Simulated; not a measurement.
**C2H7GeNO: molecular dynamics (part 1 of 3)**

- system: C2H7GeNO, SMILES CO[C](=N)[GeH3]
- method: RKS PBE-d3bjatm/6-31G*

The geometry comes from this level: PBE0-D4/def2-TZVP. Figures and captions count atoms from 1; the log counts them from 0 in places.

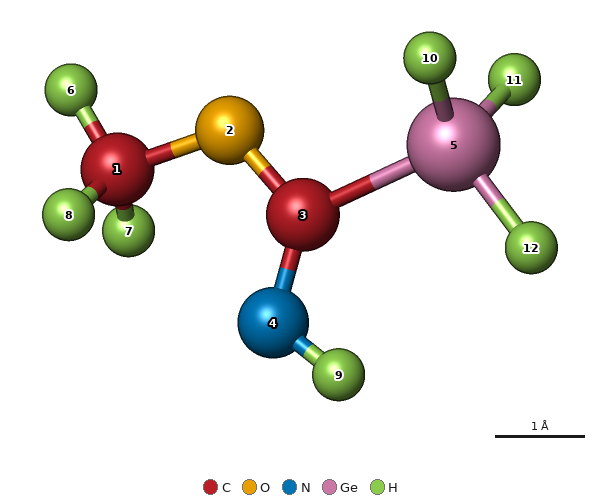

The input geometry (ball-and-stick view, seen at a tilt; atoms are numbered from 1 in the order of the input). Sticks mark near contacts.

### Results in brief

```json
{"quantity": "outcome", "value": "finished"}
{"quantity": "mean temperature over the second half", "value": "431 K"}
{"quantity": "trajectory", "value": "50 steps, 50 fs"}
{"quantity": "ensemble", "value": "nvt_langevin"}
{"quantity": "temperature in the input", "value": "700 K"}
{"quantity": "time step", "value": "1 fs"}
{"quantity": "potential energy (last step)", "value": "−62218.9959 eV"}
{"quantity": "mean-field energy (last step)", "value": "−62218.7657 eV"}
{"quantity": "dispersion energy (last step)", "value": "−0.2302 eV"}
{"quantity": "SCF solution under orbital rotations (last step)", "value": "stable"}
{"quantity": "largest force (length of the vector) (last step)", "value": "2.546 eV/Å"}
{"quantity": "dipole moment (last step)", "value": "1.09 D"}
{"quantity": "hardware", "value": "4 threads of AMD EPYC, 23 GiB of memory available, shared host"}
{"quantity": "wall time", "value": "54 s (CPU time 3.3 min)"}
{"quantity": "peak memory", "value": "0.19 GiB"}
```

### Remarks

So short a trajectory is not equilibrated. The logged temperature at the start can lie below the typed one, since it is counted over all degrees of freedom. The temperature stays far from the 700 K of the thermostat over the second half: the run isn't equilibrated.

### Input
```yaml
crystal:
  periodic: [false, false, false]
  atoms:
    - {symbol: C, position_ang: [-1.701191, 0.683084, -1.032029]}
    - {symbol: O, position_ang: [-0.355198, 0.233550, -0.904851]}
    - {symbol: C, position_ang: [0.053076, -0.064554, 0.336260]}
    - {symbol: N, position_ang: [-0.720020, 0.050275, 1.329782]}
    - {symbol: Ge, position_ang: [1.935488, -0.667380, 0.323339]}
    - {symbol: H, position_ang: [-1.849044, 0.872679, -2.093170]}
    - {symbol: H, position_ang: [-2.395286, -0.079372, -0.674574]}
    - {symbol: H, position_ang: [-1.857852, 1.593204, -0.450629]}
    - {symbol: H, position_ang: [-0.255588, -0.214988, 2.191731]}
    - {symbol: H, position_ang: [2.837516, 0.448543, -0.219597]}
    - {symbol: H, position_ang: [2.077119, -1.919997, -0.551027]}
    - {symbol: H, position_ang: [2.307782, -0.990345, 1.778764]}
basis:
  gaussian: {orbitals: "6-31G*"}
hamiltonian: {xc: {name: PBE}, dispersion: d3bjatm}
md: {timestep: 1 fs, n_steps: 50, ensemble: nvt_langevin, temperature: 700, initial_velocities: maxwell_boltzmann, friction: 0.01, seed: 985}
```

Launched with:
```bash
dft run in.yaml --threads 4 --pin off --events-out ev --progress --plain --max-ram 10444MiB
```

### The program's output
```
Functional definition: PBE
  name "PBE"
  cite "Perdew, Burke & Ernzerhof, Phys. Rev. Lett. 77, 3865 (1996) doi:10.1103/PhysRevLett.77.3865"
  parent pbe
  parameter kappa = 0.804
  parameter beta = 0.06672455060314922
  exchange = pbe_x(kappa = kappa, mu = beta*pi^2/3)
  correlation = pbe_c(beta = beta)
1320 factors; their error is unknown
mean field evaluation 1: about -62211.1311 eV, gradient 6.3e1 eV
mean field evaluation 2: about -62175.4380 eV, gradient 1.3e2 eV
mean field evaluation 4: about -62218.5856 eV, gradient 1.9e1 eV
mean field evaluation 8: about -62219.3371 eV, gradient 2.4e-1 eV
mean field evaluation 16: about -62219.2793 eV, gradient 1.7e-3 eV
mean field -62219.27926339 eV, -2286.5163391873 hartree, gradient 5.2e-5 eV, S^2 0.000000; 0 other end points of the search recorded, 0 dependent functions left out
the calculation of the forces begins
reference -62219.27930190 eV, -2286.5163406027 hartree; 33, 33 occupied and 76, 76 virtual orbitals, 1320 factors
md step     0: t =     0.00 fs  T =   641.7 K  F+E_penalty+E_count = -62219.51663415 eV  E_kin = 0.995302 eV  (29 SCF iters)
these checks for a lower state are left out or cut short: starts, cluster_reference, orbital_swaps, neighbouring_geometries, increment
1320 factors; their error is unknown
mean field -62219.19078175 eV, -2286.5130875469 hartree, gradient 5.5e-6 eV, S^2 0.000000; 0 other end points of the search recorded, 0 dependent functions left out
the calculation of the forces begins
reference -62219.19082012 eV, -2286.5130889570 hartree; 33, 33 occupied and 76, 76 virtual orbitals, 1320 factors
md step     1: t =     1.00 fs  T =   564.3 K  F+E_penalty+E_count = -62219.42810828 eV  E_kin = 0.875247 eV  (32 SCF iters, 3 dispersion substeps)
[... from here on the SCF iterations and repeated set-up lines of each step are left out, up to the last step ...]
md step     2: t =     2.00 fs  T =   466.9 K  F+E_penalty+E_count = -62219.27794199 eV  E_kin = 0.724295 eV  (33 SCF iters, 3 dispersion substeps)
md step     3: t =     3.00 fs  T =   449.1 K  F+E_penalty+E_count = -62219.22426021 eV  E_kin = 0.696636 eV  (33 SCF iters, 3 dispersion substeps)
md step     4: t =     4.00 fs  T =   437.3 K  F+E_penalty+E_count = -62219.25215646 eV  E_kin = 0.678379 eV  (33 SCF iters, 3 dispersion substeps)
md step     5: t =     5.00 fs  T =   466.7 K  F+E_penalty+E_count = -62219.27213561 eV  E_kin = 0.723966 eV  (33 SCF iters, 3 dispersion substeps)
md step     6: t =     6.00 fs  T =   468.1 K  F+E_penalty+E_count = -62219.21954989 eV  E_kin = 0.726127 eV  (33 SCF iters, 3 dispersion substeps)
md step     7: t =     7.00 fs  T =   414.1 K  F+E_penalty+E_count = -62219.08838946 eV  E_kin = 0.642314 eV  (33 SCF iters, 3 dispersion substeps)
md step     8: t =     8.00 fs  T =   407.5 K  F+E_penalty+E_count = -62219.00831062 eV  E_kin = 0.632098 eV  (33 SCF iters, 3 dispersion substeps)
md step     9: t =     9.00 fs  T =   423.3 K  F+E_penalty+E_count = -62219.05210783 eV  E_kin = 0.656606 eV  (33 SCF iters, 3 dispersion substeps)
md step    10: t =    10.00 fs  T =   487.9 K  F+E_penalty+E_count = -62219.10949724 eV  E_kin = 0.756747 eV  (33 SCF iters, 3 dispersion substeps)
md step    11: t =    11.00 fs  T =   484.3 K  F+E_penalty+E_count = -62219.07642159 eV  E_kin = 0.751160 eV  (33 SCF iters, 3 dispersion substeps)
md step    12: t =    12.00 fs  T =   396.2 K  F+E_penalty+E_count = -62218.95026508 eV  E_kin = 0.614559 eV  (33 SCF iters, 3 dispersion substeps)
md step    13: t =    13.00 fs  T =   374.0 K  F+E_penalty+E_count = -62218.87637204 eV  E_kin = 0.580141 eV  (33 SCF iters, 3 dispersion substeps)
md step    14: t =    14.00 fs  T =   406.9 K  F+E_penalty+E_count = -62218.95068878 eV  E_kin = 0.631207 eV  (33 SCF iters, 3 dispersion substeps)
md step    15: t =    15.00 fs  T =   482.6 K  F+E_penalty+E_count = -62219.05997559 eV  E_kin = 0.748596 eV  (33 SCF iters, 3 dispersion substeps)
md step    16: t =    16.00 fs  T =   500.2 K  F+E_penalty+E_count = -62219.07035023 eV  E_kin = 0.775856 eV  (33 SCF iters, 3 dispersion substeps)
md step    17: t =    17.00 fs  T =   415.3 K  F+E_penalty+E_count = -62218.98689383 eV  E_kin = 0.644175 eV  (31 SCF iters, 3 dispersion substeps)
md step    18: t =    18.00 fs  T =   336.6 K  F+E_penalty+E_count = -62218.91282398 eV  E_kin = 0.522154 eV  (32 SCF iters, 3 dispersion substeps)
md step    19: t =    19.00 fs  T =   383.4 K  F+E_penalty+E_count = -62218.89587572 eV  E_kin = 0.594725 eV  (33 SCF iters, 3 dispersion substeps)
md step    20: t =    20.00 fs  T =   382.8 K  F+E_penalty+E_count = -62218.94636658 eV  E_kin = 0.593738 eV  (33 SCF iters, 3 dispersion substeps)
md step    21: t =    21.00 fs  T =   396.2 K  F+E_penalty+E_count = -62219.03061598 eV  E_kin = 0.614569 eV  (33 SCF iters, 3 dispersion substeps)
md step    22: t =    22.00 fs  T =   399.6 K  F+E_penalty+E_count = -62219.04572842 eV  E_kin = 0.619836 eV  (33 SCF iters, 3 dispersion substeps)
md step    23: t =    23.00 fs  T =   385.6 K  F+E_penalty+E_count = -62218.99618645 eV  E_kin = 0.598153 eV  (32 SCF iters, 3 dispersion substeps)
md step    24: t =    24.00 fs  T =   351.6 K  F+E_penalty+E_count = -62218.99426982 eV  E_kin = 0.545349 eV  (33 SCF iters, 3 dispersion substeps)
md step    25: t =    25.00 fs  T =   375.7 K  F+E_penalty+E_count = -62219.04733866 eV  E_kin = 0.582702 eV  (33 SCF iters, 3 dispersion substeps)
md step    26: t =    26.00 fs  T =   368.1 K  F+E_penalty+E_count = -62219.04804473 eV  E_kin = 0.570908 eV  (33 SCF iters, 3 dispersion substeps)
md step    27: t =    27.00 fs  T =   318.1 K  F+E_penalty+E_count = -62218.99269589 eV  E_kin = 0.493407 eV  (33 SCF iters, 3 dispersion substeps)
md step    28: t =    28.00 fs  T =   303.9 K  F+E_penalty+E_count = -62218.95546886 eV  E_kin = 0.471358 eV  (32 SCF iters, 3 dispersion substeps)
md step    29: t =    29.00 fs  T =   300.2 K  F+E_penalty+E_count = -62218.93917139 eV  E_kin = 0.465666 eV  (32 SCF iters, 3 dispersion substeps)
md step    30: t =    30.00 fs  T =   321.7 K  F+E_penalty+E_count = -62218.97019181 eV  E_kin = 0.499027 eV  (32 SCF iters, 3 dispersion substeps)
md step    31: t =    31.00 fs  T =   363.6 K  F+E_penalty+E_count = -62219.06777144 eV  E_kin = 0.563970 eV  (33 SCF iters, 3 dispersion substeps)
md step    32: t =    32.00 fs  T =   455.1 K  F+E_penalty+E_count = -62219.15859873 eV  E_kin = 0.705914 eV  (32 SCF iters, 3 dispersion substeps)
md step    33: t =    33.00 fs  T =   461.9 K  F+E_penalty+E_count = -62219.14507764 eV  E_kin = 0.716409 eV  (32 SCF iters, 3 dispersion substeps)
md step    34: t =    34.00 fs  T =   395.0 K  F+E_penalty+E_count = -62219.03322977 eV  E_kin = 0.612648 eV  (32 SCF iters, 3 dispersion substeps)
md step    35: t =    35.00 fs  T =   356.1 K  F+E_penalty+E_count = -62218.96309111 eV  E_kin = 0.552296 eV  (32 SCF iters, 3 dispersion substeps)
md step    36: t =    36.00 fs  T =   394.0 K  F+E_penalty+E_count = -62219.03086177 eV  E_kin = 0.611128 eV  (32 SCF iters, 3 dispersion substeps)
md step    37: t =    37.00 fs  T =   463.9 K  F+E_penalty+E_count = -62219.14368519 eV  E_kin = 0.719636 eV  (30 SCF iters, 3 dispersion substeps)
md step    38: t =    38.00 fs  T =   488.2 K  F+E_penalty+E_count = -62219.14137298 eV  E_kin = 0.757274 eV  (31 SCF iters, 3 dispersion substeps)
md step    39: t =    39.00 fs  T =   437.2 K  F+E_penalty+E_count = -62219.04766863 eV  E_kin = 0.678110 eV  (31 SCF iters, 3 dispersion substeps)
md step    40: t =    40.00 fs  T =   396.0 K  F+E_penalty+E_count = -62218.97803935 eV  E_kin = 0.614181 eV  (31 SCF iters, 3 dispersion substeps)
md step    41: t =    41.00 fs  T =   424.7 K  F+E_penalty+E_count = -62219.00701632 eV  E_kin = 0.658823 eV  (31 SCF iters, 3 dispersion substeps)
md step    42: t =    42.00 fs  T =   454.8 K  F+E_penalty+E_count = -62219.09816355 eV  E_kin = 0.705428 eV  (31 SCF iters, 3 dispersion substeps)
md step    43: t =    43.00 fs  T =   515.3 K  F+E_penalty+E_count = -62219.14583527 eV  E_kin = 0.799255 eV  (31 SCF iters, 3 dispersion substeps)
md step    44: t =    44.00 fs  T =   503.0 K  F+E_penalty+E_count = -62219.07910183 eV  E_kin = 0.780180 eV  (31 SCF iters, 3 dispersion substeps)
md step    45: t =    45.00 fs  T =   481.2 K  F+E_penalty+E_count = -62218.97151898 eV  E_kin = 0.746342 eV  (32 SCF iters, 3 dispersion substeps)
md step    46: t =    46.00 fs  T =   470.4 K  F+E_penalty+E_count = -62218.99381584 eV  E_kin = 0.729582 eV  (32 SCF iters, 3 dispersion substeps)
md step    47: t =    47.00 fs  T =   581.1 K  F+E_penalty+E_count = -62219.12672997 eV  E_kin = 0.901343 eV  (32 SCF iters, 3 dispersion substeps)
md step    48: t =    48.00 fs  T =   571.7 K  F+E_penalty+E_count = -62219.18403762 eV  E_kin = 0.886739 eV  (32 SCF iters, 3 dispersion substeps)
md step    49: t =    49.00 fs  T =   542.7 K  F+E_penalty+E_count = -62219.11724120 eV  E_kin = 0.841792 eV  (32 SCF iters, 3 dispersion substeps)
these checks for a lower state are left out or cut short: starts, cluster_reference, orbital_swaps, neighbouring_geometries, increment
1320 factors; their error is unknown
mean field -62218.76566199 eV, -2286.4974646840 hartree, gradient 7.6e-6 eV, S^2 0.000000; 0 other end points of the search recorded, 0 dependent functions left out
the calculation of the forces begins
reference -62218.76570009 eV, -2286.4974660843 hartree; 33, 33 occupied and 76, 76 virtual orbitals, 1320 factors
1320 factors; their error is unknown
mean field evaluation 416: about -62218.0803 eV, gradient 1.9e1 eV
mean field -62218.76566199 eV, -2286.4974646840 hartree, gradient 2.0e-5 eV, S^2 0.000000; 1 other end points of the search recorded, 0 dependent functions left out
the calculation of the forces begins
reference -62218.76570009 eV, -2286.4974660843 hartree; 33, 33 occupied and 76, 76 virtual orbitals, 1320 factors
md step    50: t =    50.00 fs  T =   459.0 K  F+E_penalty+E_count = -62218.99581552 eV  E_kin = 0.711963 eV  (31 SCF iters, 3 dispersion substeps)
```

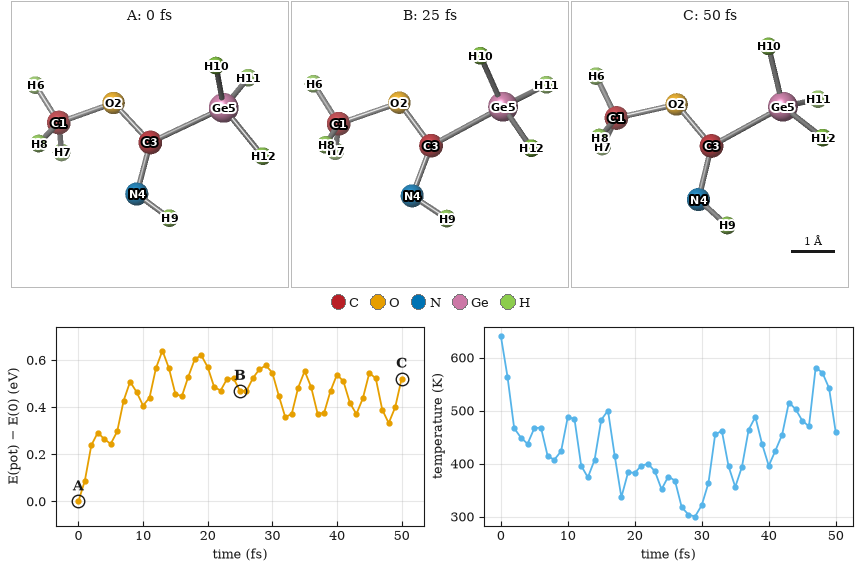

Frames of the molecular dynamics (ball-and-stick, seen at a tilt) above the curves, on which the letters mark them. The trajectory kept here has 51 frames over 50 fs. The temperature starts at 642 K, ranges from 300 to 642 K and averages 431 K over the second half. The potential energy ends 0.521 eV above its first value. After an unweighted best fit of the last frame on the first, the root-mean-square displacement is 0.36 Å, and H12 has moved furthest (0.59 Å).

```
Total energy: -62218.99585362 eV, -2286.5059240705 hartree
Atom 0 at    -1.472568     0.953037    -1.215226 Å, force    -0.677613     0.856687     0.582284 eV/Å
Atom 1 at    -0.257718     0.176625    -0.920966 Å, force    -1.114911     0.069271     0.419808 eV/Å
Atom 2 at    -0.011019    -0.153470     0.386088 Å, force    -0.600195    -0.041449     1.314114 eV/Å
Atom 3 at    -0.918349    -0.124239     1.326234 Å, force     1.472208     0.603346     0.649670 eV/Å
Atom 4 at     1.891964    -0.762682     0.429816 Å, force    -0.502456    -1.068459    -1.137880 eV/Å
Atom 5 at    -1.269756     1.372928    -2.214922 Å, force    -0.179592    -0.398375    -0.089657 eV/Å
Atom 6 at    -2.510549     0.428084    -1.178035 Å, force     1.814787     0.278244     0.046865 eV/Å
Atom 7 at    -1.523297     1.865701    -0.531639 Å, force     0.026399    -1.092930    -0.299503 eV/Å
Atom 8 at    -0.495783    -0.199299     2.345855 Å, force    -0.660524    -0.263308    -2.444729 eV/Å
Atom 9 at     2.665529    -0.018631    -0.662774 Å, force     0.268751     0.284218    -0.026014 eV/Å
Atom 10 at     1.882952    -2.282627    -0.051596 Å, force    -0.082508     0.495446     0.150607 eV/Å
Atom 11 at     2.570686    -0.817651     1.768081 Å, force     0.235653     0.277307     0.834434 eV/Å
Dipole moment:     0.081201     0.210013     0.022720 e Å
```

### Trajectory as extended XYZ (Å, eV, eV/Å), 51 frames, from step=0 to step=50
```
12
Properties=species:S:1:pos:R:3:forces:R:3 step=0 time_fs=0.0 energy=-62219.51663 temperature=641.7
C    -1.7012    0.6831   -1.0320   -0.1773   0.0577  -0.0047
O    -0.3552    0.2336   -0.9049    0.3993  -0.0239  -0.7771
C     0.0531   -0.0646    0.3363    0.8004  -0.2269  -0.2259
N    -0.7200    0.0503    1.3298   -1.0861   0.2639   0.6337
Ge    1.9355   -0.6674    0.3233   -0.0845   0.0380  -0.0827
H    -1.8490    0.8727   -2.0932   -0.0448   0.0638  -0.3683
H    -2.3953   -0.0794   -0.6746   -0.2649  -0.2537   0.1354
H    -1.8579    1.5932   -0.4506   -0.0811   0.3184   0.2121
H    -0.2556   -0.2150    2.1917    0.2324  -0.1389   0.4756
H     2.8375    0.4485   -0.2196    0.1817   0.1730  -0.0875
H     2.0771   -1.9200   -0.5510    0.0566  -0.2175  -0.1420
H     2.3078   -0.9903    1.7788    0.0682  -0.0539   0.2314
12
Properties=species:S:1:pos:R:3:forces:R:3 step=1 time_fs=1.0 energy=-62219.42811 temperature=564.3
C    -1.6911    0.6894   -1.0268    0.4980   0.5350  -1.3177
O    -0.3498    0.2366   -0.9114    0.5618  -0.1053  -0.3031
C     0.0478   -0.0705    0.3429    1.1667  -0.2460  -0.7604
N    -0.7264    0.0534    1.3267   -0.7887   0.0584   2.1645
Ge    1.9343   -0.6692    0.3227   -0.3103  -0.5280  -0.1999
H    -1.8380    0.9114   -2.0973   -0.0572  -0.1512   0.0989
H    -2.3543   -0.0491   -0.6680   -1.1781  -1.2513   0.4042
H    -1.8627    1.5736   -0.4507   -0.0520   1.0421   0.6787
H    -0.2696   -0.1917    2.2442   -0.3515   0.1401  -0.9628
H     2.8097    0.4402   -0.2143    0.4175   0.4556  -0.2572
H     2.1108   -1.9562   -0.5453   -0.0227   0.1608   0.1120
H     2.2970   -0.9560    1.7811    0.1165  -0.1102   0.3428
12
Properties=species:S:1:pos:R:3:forces:R:3 step=2 time_fs=2.0 energy=-62219.27794 temperature=466.9
C    -1.6810    0.6966   -1.0220    0.7977   0.9803  -2.1213
O    -0.3443    0.2401   -0.9183    0.6896  -0.1702   0.1664
C     0.0439   -0.0758    0.3493    1.3164  -0.2215  -1.0891
N    -0.7343    0.0566    1.3263   -0.5949   0.0102   2.9514
Ge    1.9329   -0.6708    0.3225   -0.4158  -0.9954  -0.2238
H    -1.8282    0.9463   -2.1000   -0.0787  -0.3463   0.4718
H    -2.3248   -0.0306   -0.6557   -1.7159  -1.8290   0.5196
H    -1.8682    1.5670   -0.4440    0.0249   1.3466   0.8841
H    -0.2867   -0.1681    2.2867   -0.6301   0.2246  -1.8570
H     2.7899    0.4361   -0.2110    0.5685   0.6404  -0.3817
H     2.1400   -1.9928   -0.5380   -0.1021   0.5047   0.3269
H     2.2865   -0.9222    1.7894    0.1404  -0.1443   0.3528
12
Properties=species:S:1:pos:R:3:forces:R:3 step=3 time_fs=3.0 energy=-62219.22426 temperature=449.1
C    -1.6712    0.7046   -1.0186    0.3429   1.0014  -2.0241
O    -0.3395    0.2441   -0.9247    0.7902  -0.2431   0.5904
C     0.0420   -0.0801    0.3550    1.1768  -0.1425  -1.1680
N    -0.7436    0.0599    1.3285   -0.3942   0.0574   2.9545
Ge    1.9314   -0.6727    0.3225   -0.3689  -1.2405  -0.1755
H    -1.8173    0.9798   -2.0986   -0.1246  -0.5081   0.6703
H    -2.3143   -0.0295   -0.6346   -1.4815  -1.5096   0.2367
H    -1.8711    1.5734   -0.4299    0.1569   1.1532   0.7787
H    -0.3080   -0.1411    2.3118   -0.6657   0.1615  -2.1877
H     2.7758    0.4410   -0.2098    0.5977   0.6687  -0.4317
H     2.1682   -2.0248   -0.5283   -0.1752   0.7692   0.4793
H     2.2766   -0.8864    1.8024    0.1457  -0.1677   0.2772
12
Properties=species:S:1:pos:R:3:forces:R:3 step=4 time_fs=4.0 energy=-62219.25216 temperature=437.3
C    -1.6613    0.7121   -1.0174   -0.5257   0.8390  -1.1665
O    -0.3345    0.2470   -0.9315    0.8322  -0.3300   0.9691
C     0.0420   -0.0852    0.3596    0.8319  -0.0126  -1.0764
N    -0.7526    0.0631    1.3322   -0.2280   0.1568   2.3026
Ge    1.9299   -0.6747    0.3225   -0.1914  -1.2597  -0.1095
H    -1.8042    1.0112   -2.0911   -0.2013  -0.6181   0.6419
H    -2.3193   -0.0395   -0.6063   -0.7746  -0.6363  -0.3011
H    -1.8688    1.5921   -0.4105    0.3336   0.5533   0.4117
H    -0.3354   -0.1120    2.3175   -0.4986   0.0038  -2.0008
H     2.7676    0.4527   -0.2125    0.5160   0.5538  -0.4039
H     2.1970   -2.0482   -0.5154   -0.2401   0.9333   0.5620
H     2.2673   -0.8535    1.8160    0.1458  -0.1833   0.1709
12
Properties=species:S:1:pos:R:3:forces:R:3 step=5 time_fs=5.0 energy=-62219.27214 temperature=466.7
C    -1.6520    0.7197   -1.0171   -1.2382   0.7166  -0.0270
O    -0.3284    0.2493   -0.9379    0.8149  -0.4223   1.2783
C     0.0436   -0.0919    0.3631    0.3399   0.1701  -0.8820
N    -0.7609    0.0659    1.3363   -0.1784   0.2891   0.9518
Ge    1.9285   -0.6768    0.3229    0.0616  -1.1153   0.0265
H    -1.7925    1.0365   -2.0767   -0.2881  -0.6376   0.3814
H    -2.3285   -0.0525   -0.5781   -0.1002   0.2065  -0.7927
H    -1.8589    1.6176   -0.3886    0.4732  -0.1411  -0.0221
H    -0.3683   -0.0849    2.3024   -0.1053  -0.2265  -1.1682
H     2.7631    0.4666   -0.2203    0.3754   0.3610  -0.3295
H     2.2240   -2.0623   -0.4950   -0.2882   0.9868   0.5723
H     2.2605   -0.8226    1.8323    0.1333  -0.1872   0.0112
```
